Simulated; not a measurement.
# AgBr: band gap under strain

AgBr, cubic, space group Fm3̄m (No. 225); a = 5.818 Å. The crystal was stretched or squeezed along [110] and left free in the directions perpendicular to that; bands by Quantum ESPRESSO with PBE. The gap is that between the band edges, searched over the whole zone.

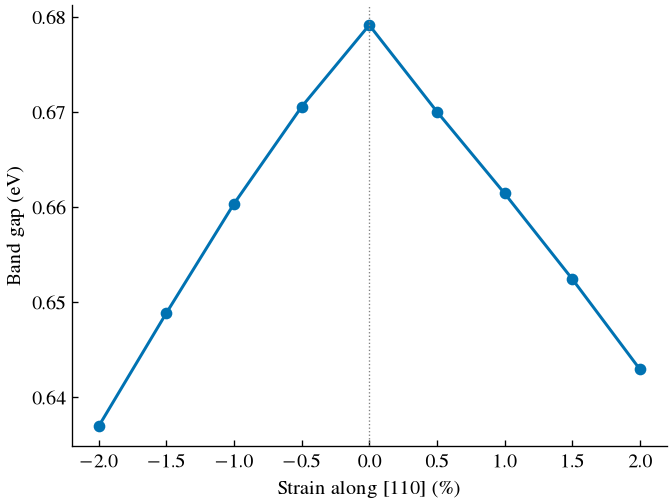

The gap is widest in the unstrained crystal, 0.68 eV, and narrows whichever way it is strained, by about 17 meV per percent of compression and 18 meV per percent of stretching at first. Such a kink is the mark of degenerate band edges: strain makes directions of the cubic crystal unequal, the levels or valleys part, and the one that moves into the gap sets it. The gap itself is probably too small, as PBE gaps mostly are. Spin–orbit coupling is left out.

Unless a measurement is named, the values are calculated.

Wall times in the study that this comes from, which may hold more runs than are used here (Quantum ESPRESSO's pw.x, PBE, AgBr, 2 atoms, cutoff 40 Ry), all on 4 MPI ranks of Arm Neoverse V2, shared host:

| run | k-mesh | dense mesh | runs | wall time |
| --- | --- | --- | --- | --- |
| SCF | 6×6×6 | – | 23 | 2.9 to 5.4 s each |
| cell relaxation | 6×6×6 | – | 1 | 13 s |
| states at fixed density | 8×8×8 | 8×8×8 | 9 | 4.7 to 5 s each |
| bands at fixed density | – | – | 18 | 4.5 to 11 s each |

Each time is that of one step. Some steps read the files of earlier runs, which need not all be listed here.

[This study's Quantum ESPRESSO runs used version 7.5.]
